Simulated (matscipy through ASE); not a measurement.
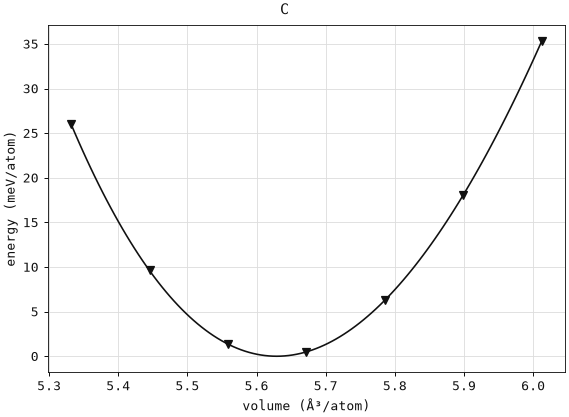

The plot gives the computed energy against volume for C, space group P6_3/mmc (No. 194).

Cell as given: a = 2.522 Å, b = 2.522 Å, c = 8.237 Å, α = 90.00°, β = 90.00°, γ = 120.00°; 8 atoms.

Method: interatomic potential or force field; energies at scaled volumes of the given cell, shape and fractions fixed unless a setting frees them, counted from the fit's minimum, third-order Birch-Murnaghan fit (matscipy through ASE ASE 3.29.0, matscipy 1.3.0).

- method: Tersoff-Brenner
- potentials: Henriksson_PRB_79_114107_FeC

Q: What equilibrium volume and bulk modulus follow from the curve?

A: A third-order Birch–Murnaghan fit gives V0 = 5.63 Å³/atom, B0 = 484 GPa and B′ = 4.1.

Caveats: shape and atomic fractions are frozen while scaling, which makes layered, chain and framework solids too stiff.

Timing: the run behind this needed 1.6 s (wall time) on one thread of Arm Neoverse N1. The host was shared with other jobs.
